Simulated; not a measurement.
## Electronic structure of MnSb in real space

The calculation's input:

```
crystal:
  lattice:
    - [4.15, 0.0, 0.0]
    - [-2.075, 3.5940054257, 0.0]
    - [0.0, 0.0, 5.78]
  atoms:
    - { symbol: Mn, position: [0.0, 0.0, 0.0], spin: 3.5 }
    - { symbol: Mn, position: [0.0, 0.0, 0.5], spin: 3.5 }
    - { symbol: Sb, position: [0.3333333333, 0.6666666667, 0.25] }
    - { symbol: Sb, position: [0.6666666667, 0.3333333333, 0.75] }
magnetization:
  spin_polarized: true
scf:
  occupations: { method: fermi_dirac, width: 0.05 }
output:
  forces: true
  stress: true
  populations: true
  eigenstates:
    nscf_kmesh: { grid: [12, 12, 8] }
    top_band: c40
    exchange_couplings: { magnetic: [{ species: Mn }] }
  write_density: true
  write_potential: true
  elf: true
  volumetric_format: npy
hamiltonian:
  xc: pbe
kpoints:
  mp_grid: { grid: [14, 14, 8] }
```

Command:

```sh
dft run input.yaml --threads 8 --pin off --max-ram 16384MiB --backend cpu --events-out ev --progress --plain --runs-dir out
```

Below, planes, directions and counts refer to the conventional cell (a = 4.15 Å, b = 4.15 Å, c = 5.78 Å, α = 90.00°, β = 90.00°, γ = 120.00°).

Space group P6₃/mmc; computed pressure about −3 GPa in this cell; spin-polarised.

Computed with DFT PBE, scalar-relativistic, plane waves, PAW.

The density is the valence pseudo-density of a PAW calculation; it isn't the true density close to the nuclei.

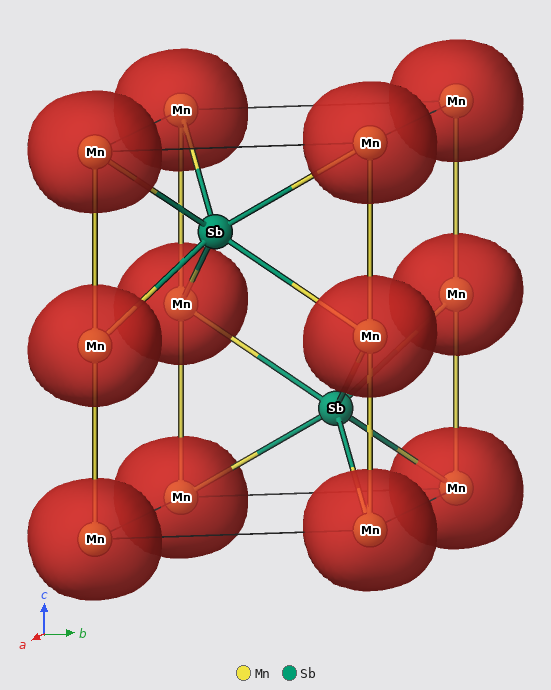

Figure 1. Isosurface of the spin density (up minus down) at +0.15 e/Å³ (red), seen slightly off an axis. Sticks mark near contacts.

Describe the spin distribution.

Answer. The spin density sits on Mn: +3.4 μB (×2) in one cell of 4 atoms, with smaller moments on Sb (up to −0.13 μB): parallel moments (a ferromagnetic arrangement) in this solution. The cell of the calculation (4 atoms) carries 6.7 μB of net spin moment.

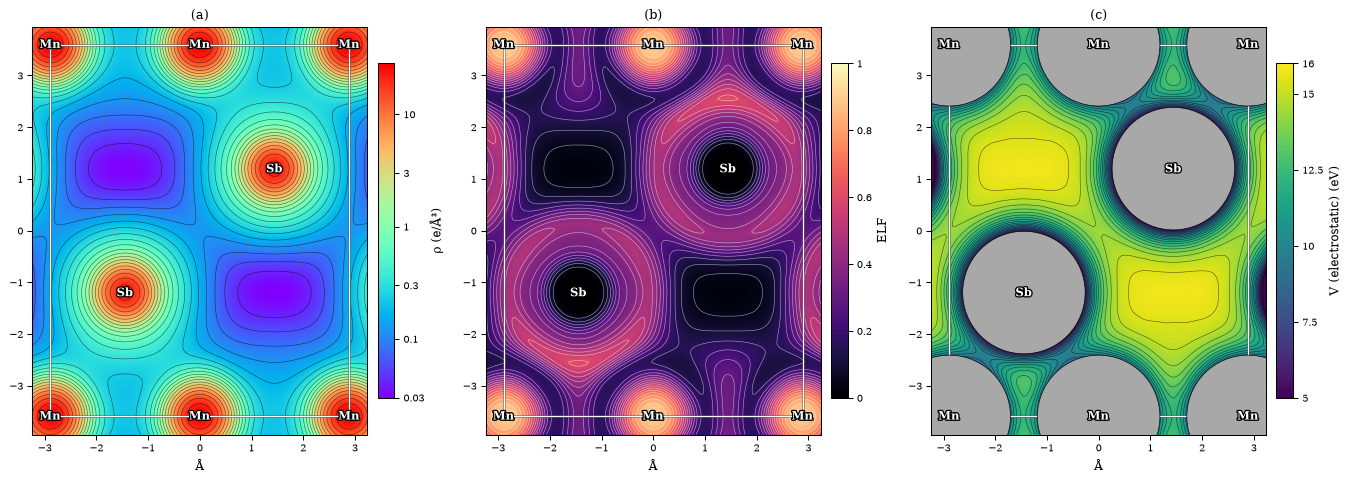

Figure 2. (a) valence electron density; (b) electron localisation function; (c) electrostatic potential energy of an electron on the (110) plane of the conventional cell. Grey discs cover the atomic cores in the potential map.

What does the map show?

Answer.
- The plane passes through Mn and Sb nuclei.
- Mn–Sb (2.80 Å): ρ at the midpoint is about 0.3 e/Å³; the ELF reaches about 0.55 near the midpoint.
- Mn–Mn (2.89 Å): ρ is about 0.21 e/Å³ halfway; the ELF is about 0.30 at the midpoint.
- Between the atoms the lowest density in this plane is 0.03 e/Å³.
- The features right at Mn lie inside the PAW spheres, where the map follows smoothed inner orbitals and isn't to be read closely.
- Outside the cores the potential energy rises away from the atoms and is highest about 2.4 Å from the nearest atoms; its zero is arbitrary.

Does the calculation give a band gap?

Answer. It is metallic or semimetallic at this level of theory: no gap opens.

Time and hardware: the PBE single point behind this (4 atoms in its input) took 7.6 min on 8 threads of Intel Xeon Platinum 8259CL (Skylake/Cascade Lake), with a peak memory of 2.9 GiB. The host was shared, and the program was a development build.
